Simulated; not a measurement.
**CH6FN3: single points with varied inputs**

How do the results and run time of CH6FN3 respond when the settings are drawn wide?

Method: the settings change from run to run; program: unnamed code, Gaussian basis.

## (1) The geometry

The geometry comes from an earlier relaxation with PBE0-D4 in a triple-zeta def2 set; it is a stationary point, not always the lowest conformer.

SMILES `NC(N)(N)F`, 11 atoms, charge 0, spin multiplicity 1.

Atoms are counted from 1 here; the program's logs count them from 0.

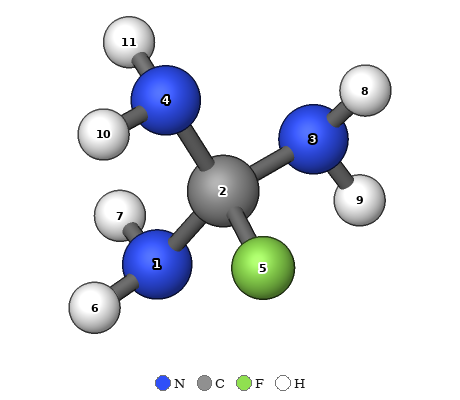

The geometry (nitrogen blue, carbon grey, fluorine green, hydrogen white); atoms are numbered from 1 in the order of the file.

Geometry (Å):

```mol
CH6FN3
  3D, bonds by distance, orders not assigned

 11 10  0  0  0  0  0  0  0  0999 V2000
   -0.2663    1.2743    0.3854 N   0  0
    0.2871    0.0077   -0.0139 C   0  0
    0.2356   -0.8547    1.0980 N   0  0
   -0.2613   -0.6961   -1.1427 N   0  0
    1.5915    0.3236   -0.4171 F   0  0
   -0.1921    1.9460   -0.3670 H   0  0
   -1.2378    1.1633    0.6427 H   0  0
    0.6665   -1.7423    0.8830 H   0  0
    0.6618   -0.4234    1.9056 H   0  0
   -0.1871   -0.1343   -1.9803 H   0  0
   -1.2324   -0.9212   -0.9733 H   0  0
  1  2  8  0
  2  3  8  0
  2  4  8  0
  2  5  8  0
  1  6  8  0
  1  7  8  0
  3  8  8  0
  3  9  8  0
  4 10  8  0
  4 11  8  0
M  END
```

## (2) B3LYP5/aug-cc-pVTZ

Contents of in.yaml:

```yaml
crystal:
  periodic: [false, false, false]
  atoms:
    - {symbol: N, position_ang: [-0.266321, 1.274345, 0.385365]}
    - {symbol: C, position_ang: [0.287082, 0.007692, -0.013905]}
    - {symbol: N, position_ang: [0.235553, -0.854654, 1.097985]}
    - {symbol: N, position_ang: [-0.261342, -0.696075, -1.142674]}
    - {symbol: F, position_ang: [1.591507, 0.323581, -0.417081]}
    - {symbol: H, position_ang: [-0.192073, 1.946038, -0.367001]}
    - {symbol: H, position_ang: [-1.237774, 1.163269, 0.642732]}
    - {symbol: H, position_ang: [0.666549, -1.742295, 0.882989]}
    - {symbol: H, position_ang: [0.661818, -0.423393, 1.905586]}
    - {symbol: H, position_ang: [-0.187116, -0.134346, -1.980342]}
    - {symbol: H, position_ang: [-1.232383, -0.921162, -0.973254]}
basis:
  gaussian: {orbitals: aug-cc-pVTZ}
hamiltonian: {xc: {name: B3LYP5}}
```

Run with:

```
$ dft run in.yaml --threads 4 --pin off --events-out ev --progress --plain --max-ram 10444MiB
```

The program printed:

```text
Functional definition: B3LYP5
  name "B3LYP5"
  cite "Stephens, Devlin, Chabalowski & Frisch, J. Phys. Chem. 98, 11623 (1994) doi:10.1021/j100096a001"
  cite "Becke, Phys. Rev. A 38, 3098 (1988) doi:10.1103/PhysRevA.38.3098"
  cite "Lee, Yang & Parr, Phys. Rev. B 37, 785 (1988) doi:10.1103/PhysRevB.37.785"
  cite "Vosko, Wilk & Nusair, Can. J. Phys. 58, 1200 (1980) doi:10.1139/p80-159"
  parameter a0 = 0.2
  parameter ax = 0.72
  parameter ac = 0.81
  exchange = (1 - a0 - ax)*slater_x + ax*b88_x + a0*exact_x
  correlation = (1 - ac)*vwn5_c + ac*lyp_c
1402 factors; their error is unknown
mean field evaluation 1: about -8306.3185 eV, gradient 9.2e1 eV
mean field evaluation 2: about -8284.2928 eV, gradient 1.3e2 eV
mean field evaluation 4: about -8321.2550 eV, gradient 9.5e0 eV
mean field evaluation 8: about -8321.3335 eV, gradient 4.9e-1 eV
mean field evaluation 16: about -8321.3338 eV, gradient 6.2e-5 eV
mean field -8321.33376613 eV, -305.8033755026 hartree, gradient 6.2e-5 eV, S^2 0.000000; 0 other end points of the search recorded, 0 dependent functions left out
reference -8321.33404939 eV, -305.8033859121 hartree; 21, 21 occupied and 347, 347 virtual orbitals, 1402 factors
Total energy: -8321.33404939 eV, -305.8033859121 hartree
```

It took 4.7 s on 4 threads, shared host; peak memory 0.89 GiB.

## (3) rPW86-PBE/pcseg-2

Options: the search for lower states set to off.

Changes to in.yaml since step 2:

```diff
@@ -15,3 +15,5 @@
 basis:
-  gaussian: {orbitals: aug-cc-pVTZ}
-hamiltonian: {xc: {name: B3LYP5}}
+  gaussian: {orbitals: pcseg-2}
+hamiltonian: {xc: {name: rPW86-PBE}}
+scf: {lower_state_search: off}
+output: {forces: true}
```

The command is unchanged.

The program printed:

```text
Functional definition: rPW86-PBE
  name "rPW86-PBE"
  cite "Murray, Lee & Langreth, J. Chem. Theory Comput. 5, 2754 (2009) doi:10.1021/ct900365q"
  cite "Perdew, Burke & Ernzerhof, Phys. Rev. Lett. 77, 3865 (1996) doi:10.1103/PhysRevLett.77.3865"
  parent pbe
  exchange = rpw86_x
  correlation = pbe_c
these checks for a lower state are left out or cut short: stability, starts, cluster_reference, orbital_swaps, neighbouring_geometries, increment
1083 factors; their error is unknown
mean field evaluation 1: about -8321.6908 eV, gradient 1.1e2 eV
mean field evaluation 2: about -8246.9296 eV, gradient 1.8e2 eV
mean field evaluation 4: about -8341.0104 eV, gradient 2.3e1 eV
mean field evaluation 8: about -8341.8328 eV, gradient 1.6e-1 eV
mean field evaluation 16: about -8341.7379 eV, gradient 5.1e-4 eV
mean field -8341.73792009 eV, -306.5532143304 hartree, gradient 2.8e-6 eV, S^2 0.000000; 0 other end points of the search recorded, 0 dependent functions left out
the calculation of the forces begins
reference -8341.73802803 eV, -306.5532182970 hartree; 21, 21 occupied and 213, 213 virtual orbitals, 1083 factors
Total energy: -8341.73802803 eV, -306.5532182970 hartree
Atom 0 at    -0.266321     1.274345     0.385365 Å, force    -0.091912     0.463181     0.287405 eV/Å
Atom 1 at     0.287082     0.007692    -0.013905 Å, force    -0.554956    -0.161097     0.203630 eV/Å
Atom 2 at     0.235553    -0.854654     1.097985 Å, force    -0.168607    -0.289240     0.373246 eV/Å
Atom 3 at    -0.261342    -0.696075    -1.142674 Å, force    -0.089267    -0.393900    -0.376084 eV/Å
Atom 4 at     1.591507     0.323581    -0.417081 Å, force     1.214916     0.304542    -0.387998 eV/Å
Atom 5 at    -0.192073     1.946038    -0.367001 Å, force    -0.000590     0.193288    -0.152444 eV/Å
Atom 6 at    -1.237774     1.163269     0.642732 Å, force    -0.236866     0.029980     0.072386 eV/Å
Atom 7 at     0.666549    -1.742295     0.882989 Å, force     0.082173    -0.225457    -0.001413 eV/Å
Atom 8 at     0.661818    -0.423393     1.905586 Å, force     0.081857     0.057395     0.217656 eV/Å
Atom 9 at    -0.187116    -0.134346    -1.980342 Å, force    -0.000238     0.099726    -0.224917 eV/Å
Atom 10 at    -1.232383    -0.921162    -0.973254 Å, force    -0.236510    -0.078419    -0.011468 eV/Å
Dipole moment:    -0.431947     0.057749    -0.075573 e Å
Checks for a lower state left out: stability, starts, cluster_reference, orbital_swaps, neighbouring_geometries, increment
```

Wall time 3.6 s (4 threads, shared host).

Largest force 1.311 eV/Å, dipole 2.12 D.

## (4) revPBE/ANO-RCC-VTZP

This run has charge -1, multiplicity 2, atoms shaken by 0.15 Å, high accuracy.

Contents of in.yaml:

```yaml
crystal:
  periodic: [false, false, false]
  atoms:
    - {symbol: N, position_ang: [-0.487611, 1.167278, 0.489592]}
    - {symbol: C, position_ang: [0.462177, 0.072618, -0.095143]}
    - {symbol: N, position_ang: [0.526753, -0.778850, 0.911655]}
    - {symbol: N, position_ang: [-0.367789, -0.713513, -1.448020]}
    - {symbol: F, position_ang: [1.705905, 0.289809, -0.256084]}
    - {symbol: H, position_ang: [-0.037767, 1.754543, -0.436687]}
    - {symbol: H, position_ang: [-1.110166, 1.035623, 0.703109]}
    - {symbol: H, position_ang: [0.632001, -1.811365, 0.819771]}
    - {symbol: H, position_ang: [0.497371, -0.397231, 2.035024]}
    - {symbol: H, position_ang: [0.024509, -0.445196, -2.200574]}
    - {symbol: H, position_ang: [-1.006980, -1.019024, -0.691454]}
basis:
  gaussian: {orbitals: ANO-RCC-VTZP}
total_charge: -1
magnetization: {spin_polarized: true, initial_magnetization: 1}
hamiltonian: {xc: {name: revPBE}}
accuracy: high
output: {forces: true}
```

Same command.

The program printed:

```text
Functional definition: revPBE
  name "revPBE"
  cite "Zhang & Yang, Phys. Rev. Lett. 80, 890 (1998) doi:10.1103/PhysRevLett.80.890"
  cite "Perdew, Burke & Ernzerhof, Phys. Rev. Lett. 77, 3865 (1996) doi:10.1103/PhysRevLett.77.3865"
  parameter kappa = 1.245
  parameter beta = 0.06672455060314922
  exchange = pbe_x(kappa = kappa, mu = beta*pi^2/3)
  correlation = pbe_c(beta = beta)
4547 factors; integrals over basis functions are off by at most 3.0e-9 eV
mean field evaluation 1: about -8295.8820 eV, gradient 7.3e1 eV
mean field evaluation 2: about -8157.2402 eV, gradient 1.6e2 eV
mean field evaluation 4: about -8313.2263 eV, gradient 2.3e1 eV
mean field evaluation 8: about -8315.6365 eV, gradient 5.7e-1 eV
mean field evaluation 16: about -8315.6375 eV, gradient 1.1e-2 eV
mean field evaluation 32: about -8315.6375 eV, gradient 8.8e-7 eV
mean field evaluation 64: about -8315.5249 eV, gradient 1.2e0 eV
mean field -8315.63749133 eV, -305.5940412649 hartree, gradient 2.3e-8 eV, S^2 0.750464; 10 other end points of the search recorded, 0 dependent functions left out
the calculation of the forces begins
reference -8315.63749605 eV, -305.5940414382 hartree; 22, 21 occupied and 212, 213 virtual orbitals, 4547 factors
Total energy: -8315.63749605 eV, -305.5940414382 hartree
Relativity: scalar
Atom 0 at    -0.487611     1.167278     0.489592 Å, force    55.092822    12.467557   -20.986118 eV/Å
Atom 1 at     0.462177     0.072618    -0.095143 Å, force    -6.774742    -1.871523     1.140947 eV/Å
Atom 2 at     0.526753    -0.778850     0.911655 Å, force    -2.324027    -5.440875     7.931884 eV/Å
Atom 3 at    -0.367789    -0.713513    -1.448020 Å, force    -0.730814    -0.935102    11.495576 eV/Å
Atom 4 at     1.705905     0.289809    -0.256084 Å, force     5.094282     4.355749    -3.963056 eV/Å
Atom 5 at    -0.037767     1.754543    -0.436687 Å, force    -3.546955     0.173599     3.009477 eV/Å
Atom 6 at    -1.110166     1.035623     0.703109 Å, force   -48.749596   -10.552040    14.936444 eV/Å
Atom 7 at     0.632001    -1.811365     0.819771 Å, force     0.137064     1.129794    -0.096693 eV/Å
Atom 8 at     0.497371    -0.397231     2.035024 Å, force    -0.093558    -1.165346    -3.714369 eV/Å
Atom 9 at     0.024509    -0.445196    -2.200574 Å, force     2.371028     2.110976    -7.377429 eV/Å
Atom 10 at    -1.006980    -1.019024    -0.691454 Å, force    -0.475504    -0.272788    -2.376664 eV/Å
Dipole moment:     0.003198     0.063930    -0.262787 e Å
```

Run time: 2.5 min. Hardware: 4 threads, shared host; peak memory 2.2 GiB.

Largest force 60.258 eV/Å, ⟨S²⟩ 0.750.

## (5) RPA/aug-pcseg-2

Contents of in.yaml:

```yaml
crystal:
  periodic: [false, false, false]
  atoms:
    - {symbol: N, position_ang: [-0.266321, 1.274345, 0.385365]}
    - {symbol: C, position_ang: [0.287082, 0.007692, -0.013905]}
    - {symbol: N, position_ang: [0.235553, -0.854654, 1.097985]}
    - {symbol: N, position_ang: [-0.261342, -0.696075, -1.142674]}
    - {symbol: F, position_ang: [1.591507, 0.323581, -0.417081]}
    - {symbol: H, position_ang: [-0.192073, 1.946038, -0.367001]}
    - {symbol: H, position_ang: [-1.237774, 1.163269, 0.642732]}
    - {symbol: H, position_ang: [0.666549, -1.742295, 0.882989]}
    - {symbol: H, position_ang: [0.661818, -0.423393, 1.905586]}
    - {symbol: H, position_ang: [-0.187116, -0.134346, -1.980342]}
    - {symbol: H, position_ang: [-1.232383, -0.921162, -0.973254]}
basis:
  gaussian: {orbitals: aug-pcseg-2}
hamiltonian: {xc: {name: HF}}
correlation: {method: rpa}
```

Same command.

The program printed:

```text
Functional definition: HF
  name "HF"
  cite "Fock, Z. Phys. 61, 126 (1930) doi:10.1007/BF01340294"
  parent pbe
  exchange = exact_x
  correlation = 0
2253 factors; integrals over basis functions are off by at most 8.4e-4 eV
mean field evaluation 1: about -8274.2739 eV, gradient 5.1e1 eV
mean field evaluation 2: about -8274.4720 eV, gradient 5.1e1 eV
mean field evaluation 4: about -8279.7874 eV, gradient 3.5e0 eV
mean field evaluation 8: about -8279.8416 eV, gradient 2.3e-1 eV
mean field -8279.84176333 eV, -304.2785725241 hartree, gradient 1.7e-6 eV, S^2 0.000000; 0 other end points of the search recorded, 0 dependent functions left out
5 core orbitals not correlated: weight in the atoms' cores, before any rotation towards them, 1.000 or more for the frozen orbitals, at most 0.000 for the correlated occupied ones
reference -8279.84176333 eV, -304.2785725241 hartree; 16, 16 occupied and 347, 347 virtual orbitals, 2253 factors
Total energy: -8313.36891903 eV, -305.5106727707 hartree
```

Wall time 14 s (4 threads, shared host); peak memory 1.9 GiB.

## (6) revPBE/6-31G*

Set apart from the defaults: multiplicity 3, D3(BJ) dispersion.

Changes to in.yaml since step 5:

```diff
@@ -15,4 +15,4 @@
 basis:
-  gaussian: {orbitals: aug-pcseg-2}
-hamiltonian: {xc: {name: HF}}
-correlation: {method: rpa}
+  gaussian: {orbitals: "6-31G*"}
+magnetization: {spin_polarized: true, initial_magnetization: 2}
+hamiltonian: {xc: {name: revPBE}, dispersion: d3bj}
```

The command is unchanged.

The program printed:

```text
Functional definition: revPBE
  name "revPBE"
  cite "Zhang & Yang, Phys. Rev. Lett. 80, 890 (1998) doi:10.1103/PhysRevLett.80.890"
  cite "Perdew, Burke & Ernzerhof, Phys. Rev. Lett. 77, 3865 (1996) doi:10.1103/PhysRevLett.77.3865"
  parameter kappa = 1.245
  parameter beta = 0.06672455060314922
  exchange = pbe_x(kappa = kappa, mu = beta*pi^2/3)
  correlation = pbe_c(beta = beta)
1103 factors; their error is unknown
mean field evaluation 1: about -8303.1127 eV, gradient 4.9e1 eV
mean field evaluation 2: about -8281.3072 eV, gradient 7.8e1 eV
mean field evaluation 4: about -8312.1618 eV, gradient 5.5e0 eV
mean field evaluation 8: about -8312.2461 eV, gradient 3.1e0 eV
mean field evaluation 16: about -8312.2121 eV, gradient 6.3e-2 eV
mean field evaluation 32: about -8312.2121 eV, gradient 1.2e-5 eV
mean field evaluation 64: about -8311.3329 eV, gradient 1.8e0 eV
mean field -8312.21211246 eV, -305.4681609131 hartree, gradient 3.6e-6 eV, S^2 2.003911; 8 other end points of the search recorded, 0 dependent functions left out
reference -8312.21214554 eV, -305.4681621290 hartree; 22, 20 occupied and 65, 67 virtual orbitals, 1103 factors
Total energy: -8312.73135781 eV, -305.4872428279 hartree
```

It took 5.5 s on 4 threads, shared host.

⟨S²⟩ 2.004.

## (7) wB97/def2-TZVPD

Set apart from the defaults: high accuracy.

Changes to in.yaml since step 6:

```diff
@@ -15,4 +15,4 @@
 basis:
-  gaussian: {orbitals: "6-31G*"}
-magnetization: {spin_polarized: true, initial_magnetization: 2}
-hamiltonian: {xc: {name: revPBE}, dispersion: d3bj}
+  gaussian: {orbitals: def2-TZVPD}
+hamiltonian: {xc: {name: wB97}}
+accuracy: high
```

Same command.

The program printed:

```text
Functional definition: wB97
  name "wB97"
  cite "Chai & Head-Gordon, J. Chem. Phys. 128, 084106 (2008) doi:10.1063/1.2834918"
  cite "Becke, J. Chem. Phys. 107, 8554 (1997) doi:10.1063/1.475007"
  parameter omega = 0.4/bohr
  parameter cx1 = 1.13116
  parameter cx2 = -2.74915
  parameter cx3 = 12.0900
  parameter cx4 = -5.71642
  parameter css1 = -2.55352
  parameter css2 = 11.8926
  parameter css3 = -26.9452
  parameter css4 = 17.0927
  parameter cos1 = 3.99051
  parameter cos2 = -17.0066
  parameter cos3 = 1.07292
  parameter cos4 = 8.88211
  # The coefficients of nought are those of the uniform gas.
  exchange = spin_sum(e_x_unif_sr(omega)*poly(b97_u_x, 1, cx1, cx2, cx3, cx4)) + exact_x_lr(omega)
  correlation = spin_sum(e_c_pw_same_spin*poly(b97_u_same, 1, css1, css2, css3, css4))
      + integral(e_c_pw_opposite_spin*poly(b97_u_opposite, 1, cos1, cos2, cos3, cos4))
4090 factors; integrals over basis functions are off by at most 3.8e-9 eV
817 factors; integrals over basis functions are off by at most 1.9e-9 eV
mean field evaluation 1: about -8316.9320 eV, gradient 6.5e1 eV
mean field evaluation 2: about -8319.7092 eV, gradient 5.4e1 eV
mean field evaluation 4: about -8324.4060 eV, gradient 1.8e0 eV
mean field evaluation 8: about -8324.4050 eV, gradient 9.5e-2 eV
mean field evaluation 16: about -8324.4050 eV, gradient 7.3e-5 eV
mean field -8324.40500694 eV, -305.9162415208 hartree, gradient 7.0e-8 eV, S^2 0.000000; 0 other end points of the search recorded, 0 dependent functions left out
reference -8324.40500567 eV, -305.9162414740 hartree; 21, 21 occupied and 221, 221 virtual orbitals, 4090 factors
Total energy: -8324.40500567 eV, -305.9162414740 hartree
```

It took 25 s on 4 threads, shared host; peak memory 2.1 GiB.

## (8) r2SCAN50/pcseg-2

Set apart from the defaults: atoms shaken by 0.08 Å, D3(BJ) with three-body dispersion.

Contents of in.yaml:

```yaml
crystal:
  periodic: [false, false, false]
  atoms:
    - {symbol: N, position_ang: [-0.210920, 1.324635, 0.430590]}
    - {symbol: C, position_ang: [0.277153, -0.070456, 0.179782]}
    - {symbol: N, position_ang: [0.343528, -0.902323, 1.076869]}
    - {symbol: N, position_ang: [-0.172261, -0.628012, -1.159369]}
    - {symbol: F, position_ang: [1.581647, 0.330337, -0.342913]}
    - {symbol: H, position_ang: [-0.080166, 1.857740, -0.456537]}
    - {symbol: H, position_ang: [-1.203105, 1.309602, 0.667250]}
    - {symbol: H, position_ang: [0.671962, -1.853988, 0.949588]}
    - {symbol: H, position_ang: [0.821239, -0.543205, 1.948651]}
    - {symbol: H, position_ang: [-0.390878, -0.066900, -1.782724]}
    - {symbol: H, position_ang: [-1.268110, -0.959791, -1.058567]}
basis:
  gaussian: {orbitals: pcseg-2}
hamiltonian: {xc: {name: r2SCAN50}, dispersion: d3bjatm}
output: {forces: true}
```

Launched as before.

The program printed:

```text
Functional definition: r2SCAN50
  name "r2SCAN50"
  cite "Bursch, Neugebauer, Ehlert & Grimme, J. Chem. Phys. 156, 134105 (2022) doi:10.1063/5.0086040"
  cite "Furness, Kaplan, Ning, Perdew & Sun, J. Phys. Chem. Lett. 11, 8208 (2020) doi:10.1021/acs.jpclett.0c02405"
  cite "Furness, Kaplan, Ning, Perdew & Sun, J. Phys. Chem. Lett. 11, 9248 (2020) doi:10.1021/acs.jpclett.0c03077"
  parent r2scan
  parameter a = 0.5
  parameter k0 = 0.174
  parameter k1 = 0.065
  parameter a1 = 4.9479
  exchange = (1 - a)*r2scan_x(k0 = k0, k1 = k1, a1 = a1) + a*exact_x
  correlation = r2scan_c
1138 factors; their error is unknown
mean field evaluation 1: about -8308.0520 eV, gradient 6.7e1 eV
mean field evaluation 2: about -8309.5773 eV, gradient 6.0e1 eV
mean field evaluation 4: about -8316.4225 eV, gradient 2.2e0 eV
mean field evaluation 8: about -8316.4314 eV, gradient 3.2e-2 eV
mean field evaluation 16: about -8316.4789 eV, gradient 1.5e-4 eV
mean field -8316.47893011 eV, -305.6249635698 hartree, gradient 7.6e-5 eV, S^2 0.000000; 0 other end points of the search recorded, 0 dependent functions left out
the calculation of the forces begins
reference -8316.47893704 eV, -305.6249638245 hartree; 21, 21 occupied and 213, 213 virtual orbitals, 1138 factors
Total energy: -8316.54081024 eV, -305.6272376224 hartree
Atom 0 at    -0.210920     1.324635     0.430590 Å, force    -0.583467    -1.457916    -0.199257 eV/Å
Atom 1 at     0.277153    -0.070456     0.179782 Å, force     0.443419     8.084467   -11.676874 eV/Å
Atom 2 at     0.343528    -0.902323     1.076869 Å, force     1.335758    -5.284897     9.549463 eV/Å
Atom 3 at    -0.172261    -0.628012    -1.159369 Å, force    -3.308617    -8.751761     9.357694 eV/Å
Atom 4 at     1.581647     0.330337    -0.342913 Å, force     0.423129    -0.107555     0.720707 eV/Å
Atom 5 at    -0.080166     1.857740    -0.456537 Å, force    -0.165505    -1.039439     1.634269 eV/Å
Atom 6 at    -1.203105     1.309602     0.667250 Å, force     0.725646     0.027181    -0.232929 eV/Å
Atom 7 at     0.671962    -1.853988     0.949588 Å, force    -0.503765     0.927878    -0.837540 eV/Å
Atom 8 at     0.821239    -0.543205     1.948651 Å, force    -1.332833    -0.474719    -1.781316 eV/Å
Atom 9 at    -0.390878    -0.066900    -1.782724 Å, force    -0.901721     7.688712    -6.918274 eV/Å
Atom 10 at    -1.268110    -0.959791    -1.058567 Å, force     3.867955     0.388049     0.384055 eV/Å
Dipole moment:    -0.574023    -0.154319     0.215041 e Å
```

Wall time 4.8 s (4 threads, shared host); peak memory 0.59 GiB.

Largest force 14.209 eV/Å, dipole 3.04 D.

(Part 1 of 2 ends here.)
